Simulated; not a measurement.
# The self-interstitial C_i (6-fold void) in C (Fd-3m) at charge 0, part 2 of 2

How does the lattice of C (Fd-3m) respond to C_i (6-fold void) at charge 0, and which states lie at the filling edge? The model is a cell of 128 host atoms with 1 C put in.

Plane-wave PAW DFT, PBEsol; relaxation and single points of a defect supercell.

So far. Step 2 (Geometry, PBEsol): Among the bonds that opened: C79–C72 1.54 to 2.19 Å; C79–C78 1.54 to 2.18 Å.

### 3. Levels and charges at this geometry

Level of this step: plane-wave PAW DFT, PBEsol; single point of a neutral defect supercell on the structure relaxed with PBEsol.

Defect states can disperse in a cell of this size, so the energy is taken again at a 2×2×2 shifted mesh, on the relaxed structure. This run also reports how far each state near the gap is spread.

The sampling is now a 2×2×2 shifted mesh.

Input file q0.point/input.yaml:

```yaml
crystal:
  checkpoint: "../q0.relax.run"
  host: checkpoint
basis:
  ecutwfc: 420
  xc_grid: 2
hamiltonian:
  xc: pbesol
kpoints:
  mp_grid: { grid: [2, 2, 2], shift: [0.5, 0.5, 0.5] }
scf:
  occupations: { method: fermi_dirac, width: 0.01 }
  max_iter: 60
output:
  forces: true
  eigenvalues: true
  charged_corrections:
    epsilon: 5.87
    static_epsilon: 5.87
    defect_position: [0.53125, 0.15625, 0.65625]
  eigenstates: { localisation: true }
  populations: true
  band_densities: [{ bands: [v1, v1] }, { bands: [c1, c1] }]
  write_density: true
  write_potential: true
  volumetric_format: npy
  elf: true
checkpoint:
  read: "../q0.relax.run"
  write: "../q0.point.run"
  compress: false
  write_wavefunctions: false
  write_every: 100000
```

Run with:

```sh
dft run input.yaml --threads 8 --pin off --max-ram 22609MiB --backend cpu --events-out ev --progress --plain --runs-dir out
```

Numbers of over 12 decimals in the logs are rounded to 6 here.

Log:

```text
[...]
crystal.checkpoint: the structure is that of <dir>, a `relax` run, at its step 20: its result, under pbesol at a charge of 0 e; 129 atoms read, 0 with a starting moment; crystal.structure_sha256 for this input is
[...]
Crystal: 129 atoms, lattice volume = 718.125 Å³
Basis set: ecut = 420 eV, 14163 PW (Γ), exchange–correlation on 144×144×144 points (8 copies of the dense FFT grid, shifted against one another)
Bands: 387, of which v1, the nominal top of the filled ones, is band 258 counted from 1 (257 counted from 0)
Symmetry: 1 space group operations
[...]
k-points: 4 of 8 (time reversal used)
[...]
Stability of the state it starts from, as read at its close in the unpolarized treatment: not read negative (Ritz values of 1 − χ₀K, real part plus size of imaginary part, from 1.2 to 1.7, by its mixing steps under no symmetry)
[...]
iter 1 solved again at ethr=5.65e-6 eV; its pass at ethr=3.10e-3 eV (dr2=2.92e-2 eV) is discarded
[...]
SCF iter   6: F=-31808.337499 eV  HF=-31808.337499 eV  |F-HF|=9.49e-9  |Δ(HF+E_count)|=   6.76e-8  Δρ=1.85e-6  dr2=2.08e-8  ethr=1.94e-11  ⟨swp⟩=13.5  Hψ=9108  notcnv=0
SCF 1 converged in 6 iterations: F = -31808.337499 eV  dr2 = 2.08e-8
[...]
SCF converged after 6 iterations
Free energy (F): -31808.337499 eV
[...]
Internal energy: -31808.337499 eV  (E = F + TS)
E sigma→0 (E₀):  -31808.337499 eV
Fermi energy:    15.670971 eV
[...]
--- Forces (eV/Å), atoms counted from 1 ---
  atom   1  C      0.03607515     0.03553621     0.03295657
  atom   2  C     -0.03976716    -0.03887376    -0.03699872
  [... 37 atoms left out ...]
  atom  40  C     -0.02386423    -0.05452869    -0.02163075
  [... 5 atoms left out ...]
  atom  46  C     -0.03887524    -0.03681100    -0.04973035
  atom  47  C      0.05637191     0.03046457     0.01748528
  [... 22 atoms left out ...]
  atom  70  C     -0.01481731    -0.04247637    -0.03304815
  atom  71  C      0.00706126     0.07893406     0.01432033
  atom  72  C      0.02376196    -0.12733333    -0.12886886
  [... 4 atoms left out ...]
  atom  77  C      0.00203163     0.02215511     0.08703778
  atom  78  C     -0.15203873    -0.02750759     0.06015547
  atom  79  C      0.00716866     0.02754111     0.07494993
  [... 49 atoms left out ...]
  atom 129  C      0.02957178     0.07633376    -0.02645252
  max |Σ_I F_I| component: 9.37e-5 eV/Å
--- Band table (eV) ---
[...]
[... further k-points left out ...]
--- Löwdin populations: 129 sites ---
  site symbol       q [e]
     0      C      3.9871
     1      C      3.9872
  [... 37 atoms left out ...]
    39      C      3.9896
  [... 5 atoms left out ...]
    45      C      3.9875
    46      C      3.9980
  [... 22 atoms left out ...]
    69      C      3.9932
    70      C      3.9772
    71      C      3.9691
  [... 4 atoms left out ...]
    76      C      3.9674
    77      C      3.9684
    78      C      4.0166
  [... 49 atoms left out ...]
   128      C      4.0170
  spilling = 0.003361 (of n_electrons = 516.000000)
--- Band densities, each state counted as filled ---
  window                                       electrons  max residual (eV)  cut levels
  bands: [v1, v1]                               2.000000             2.0e-9           0
  bands: [c1, c1]                               2.000000             2.5e-4           0
```

The job ended after 67 s (8 threads of Arm Neoverse V2, shared host; peak memory 5.3 GiB; 8.5 min of CPU time).

Under PBEsol at a 2×2×2 shifted mesh the largest force component on this structure is 0.20 eV/Å, so it isn't at rest in these settings.

From eigenstates.tsv, first k-point; energies on the run's zero. The participation number counts the atoms that a state is spread over, of 129; bands count from 0.

```csv
spin,band,energy (eV),occupation,participation,largest share on,share
both,252,12.274,2.00,123.4,C110,0.01
both,253,12.372,2.00,124.7,C103,0.01
both,254,12.822,2.00,127.0,C113,0.01
both,255,13.282,2.00,126.3,C113,0.01
both,256,13.377,2.00,127.7,C71,0.01
both,257,15.171,2.00,6.6,C79,0.27
both,258,15.993,0.00,7.5,C79,0.25
both,259,17.995,0.00,121.1,C80,0.01
both,260,18.041,0.00,122.5,C129,0.01
both,261,18.148,0.00,118.3,C89,0.01
both,262,18.186,0.00,114.8,C91,0.01
```

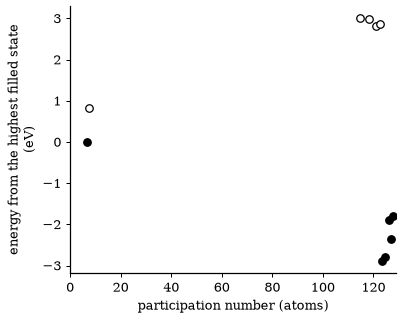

States next to the filling edge at the first k-point: energy against spread. Filled marks are occupied, open marks empty.

Under PBEsol at the first k-point of a 2×2×2 shifted mesh, the highest filled state is spread over 7 of 129 atoms, and the lowest empty one, 0.82 eV above it, is spread over 7 of 129 atoms.

Valence electrons by atom (Löwdin), nearest atoms first, with the excess over far atoms of the same element, which can also hold differences between inequivalent host sites (the log counts sites from 0):

```csv
atom,distance from the centre (Å),electrons,excess
C129,0.92,4.017,0.030
C72,1.45,3.969,-0.018
C77,1.51,3.967,-0.020
C78,1.52,3.968,-0.019
C70,1.55,3.993,0.006
C71,1.58,3.977,-0.010
C79,2.06,4.017,0.030
C46,2.26,3.988,0.001
```

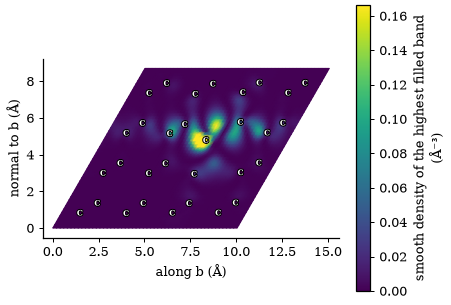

Smooth density of the highest filled band in the bc plane at fractional x = 0.531, through the centre, with atoms of C within 0.45 Å of it.

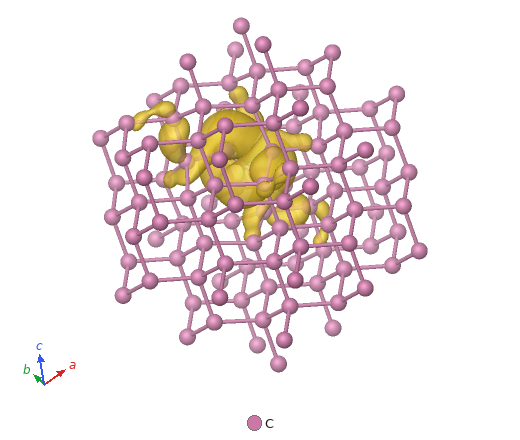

Surface of smooth density of the highest filled band = 0.023 Å⁻³, which holds about 70 % of the integral of its size. Atoms within 5.5 Å of the centre are drawn.

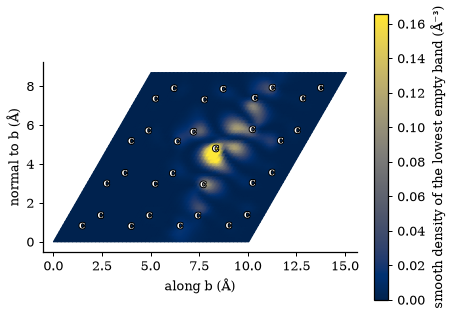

Smooth density of the lowest empty band in the bc plane at fractional x = 0.531, through the centre, with atoms of C within 0.45 Å of it.

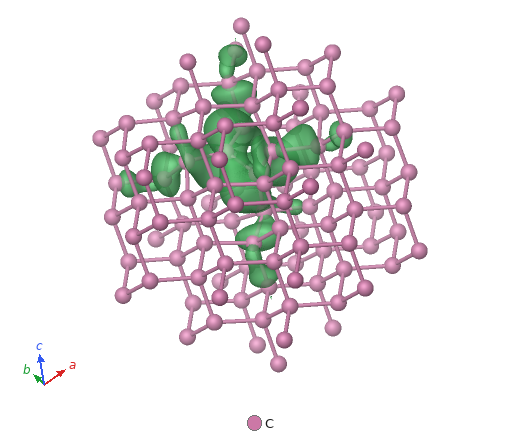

Surface of smooth density of the lowest empty band = 0.019 Å⁻³, which holds about 70 % of the integral of its size. Atoms within 5.5 Å of the centre are drawn.

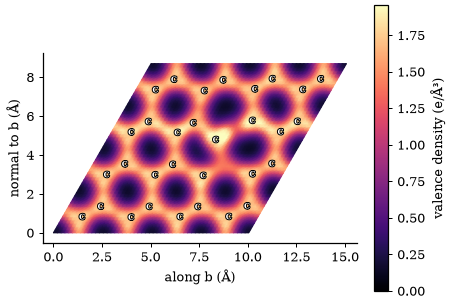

Valence density in the bc plane at fractional x = 0.531, through the centre, with atoms of C within 0.45 Å of it. It is the smooth field of the valence electrons, not physical close to the nuclei.

### 4. Results

| Property | Result |
| --- | --- |
| charge | 0 |
| total moment | none, the run has no spin polarisation |
| energy over the lowest state of this charge, uncorrected | 0.22 eV |
| energy gained in the first finished relaxation of this state as set up | 15.39 eV, from the start as set up |
| largest displacement from the places given at the start | 0.92 Å |
| neighbours of C129 | C 1.28, C 1.40, C 1.40, C 2.16, C 2.16, C 2.19, C 2.19, C 2.23, C 2.24 Å |
| highest filled state at the first k-point | spread over 7 of 129 atoms |
| lowest empty state at the first k-point | 0.82 eV above it, spread over 7 of 129 atoms |

What this shows: At charge 0 the cell relaxes by 15.39 eV from its start (a figure that depends in part on that start) in its first finished relaxation; after the last one (PBEsol) atoms stand up to 0.92 Å from the places given at the start; at the first k-point the highest filled state is spread over 7 of 129 atoms and the lowest empty one lies 0.82 eV above it. place-levels (PBEsol) holds charge 0 at 2 μB (lowest) and 0 μB (0.22 eV over the lowest), and puts (+1/0) at 0.85 eV and (0/−1) at 3.23 eV above the valence top, with a gap of 4.02 eV. Another run of this charge, with another spin or start, lies 0.22 eV lower under PBEsol at a 2×2×2 shifted mesh, so this is not the ground state. The energy fell by 15.388 eV from the randomly displaced start; against the sites as typed, C129 ends farthest off, by 0.92 Å, once the mean shift is taken out. C129 ends 0.92 Å from where it was put, so the defect's name tells the start alone. Keep in mind: PBEsol makes the gap too small and tends to spread out bound carriers; force components of up to 0.20 eV/Å remain in a run at the final settings.

[Logs are printed without paths, hosts, clocks, repeated set-up lines and the standing remarks that a program may print on its own settings, such as how far it seeks lower states.]

[Hosts, paths, dates, database ids (printed as entryN), source tags and the programs' standing remarks are cut or masked in the printed files.]

[A defect's name tells the site on which it was built; relaxed atoms can leave that site.]

[For some hosts the program warned that the k-mesh of the response run may be too coarse for force constants and the static dielectric constant; such warnings are not shown here.]
